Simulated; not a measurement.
# P_F in BaF₂ by PBEsol and r²SCAN

P on an F site (P_F) in BaF₂ (Fm3̄m), in a supercell of 54 atoms, run with PBEsol and with r²SCAN, both on PBEsol geometries, the first with 2 × 2 × 2 k-points, the second with 1 × 1 × 1 k-points. Chemical potentials are those of the pure elements in each functional. For F that is the F-rich limit. Other conditions shift all charge states alike, by an amount that depends on the compounds of P too. Each panel has its own valence edge at zero. The table lists the levels that lie inside the gap in both.

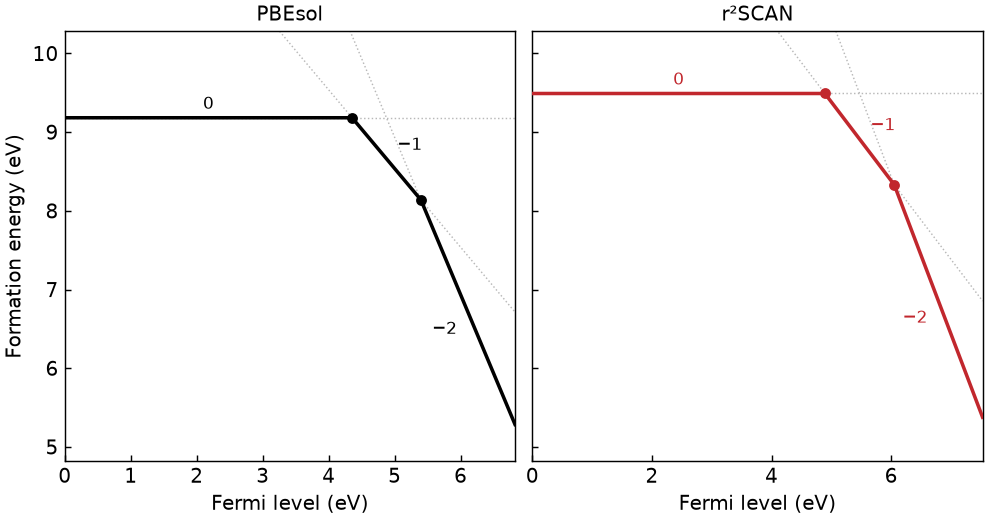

| level above the valence edge (eV) | PBEsol | r²SCAN |
| --- | --- | --- |
| ε(0/−1) | 4.35 | 4.89 |
| ε(−1/−2) | 5.40 | 6.05 |
| gap | 6.82 | 7.53 |

The gap opens from 6.82 eV in PBEsol to 7.53 eV in r²SCAN. Through the gap the lowest state goes 0 → −1 → −2 in both. Of the levels inside both gaps, counted from each one's valence edge, ε(−1/−2) moves the most, up by 0.65 eV. Under these conditions the neutral defect costs 9.18 eV in PBEsol and 9.49 eV in r²SCAN. The k-points differ too, so differences of a tenth of an eV needn't come from the functional. Charge states from 0 to −2 were run. Dotted lines continue the other charge states.

Unless a measurement is named, the values are calculated.

Wall times in the study that this comes from, which may hold more runs than are used here, all on 4 threads of Arm Neoverse V1, shared host:

| run | level | formula | atoms | charge | k-mesh | cutoff | runs | wall time |
| --- | --- | --- | --- | --- | --- | --- | --- | --- |
| relaxation of atoms | PBEsol | Ba18PF35 | 54 | -2 to 0 | 1×1×1 | 420 eV | 2 | 81 s to 2.8 min each |
| relaxation of atoms | PBEsol, spin-polarised | Ba18PF35 | 54 | -1 to 0 | 1×1×1 | 420 eV | 2 | 6 to 6.5 min each |
| relaxation of atoms and bands | PBEsol | BaF2 | 3 | 0 | 2×3×3 | 420 eV | 1 | 3 s |
| SCF, from a saved state | PBEsol | Ba18PF35 | 54 | -2 to 0 | 2×2×2 | 420 eV | 4 | 81 s to 3.6 min each |
| SCF and fields at the nuclei, from a saved state | PBEsol, spin-polarised | Ba18PF35 | 54 | -1 to 0 | 2×2×2 | 420 eV | 2 | 3 to 3.2 min each |
| SCF and bands | PBEsol | BaF2 | 3 | 0 | 4×6×6 | 420 eV | 1 | 3.2 s |
| place-levels (post-processing) | PBEsol | Ba18PF35 | 54 | 0 | – | – | 1 | 0.36 s |
| SCF | r2SCAN | Ba18PF35 | 54 | -2 | 1×1×1 | 500 eV | 1 | 39 s |
| SCF and fields at the nuclei | r2SCAN, spin-polarised | Ba18PF35 | 54 | -1 to 0 | 1×1×1 | 500 eV | 2 | 2.2 to 2.3 min each |
| SCF and bands | r2SCAN | BaF2 | 3 | 0 | 2×3×3 | 500 eV | 1 | 6.6 s |
| place-levels (post-processing) | r2SCAN | Ba18PF35 | 54 | 0 | – | – | 1 | 0.19 s |

Each time is that of one step. Some steps read the files of earlier runs, which need not all be listed here.
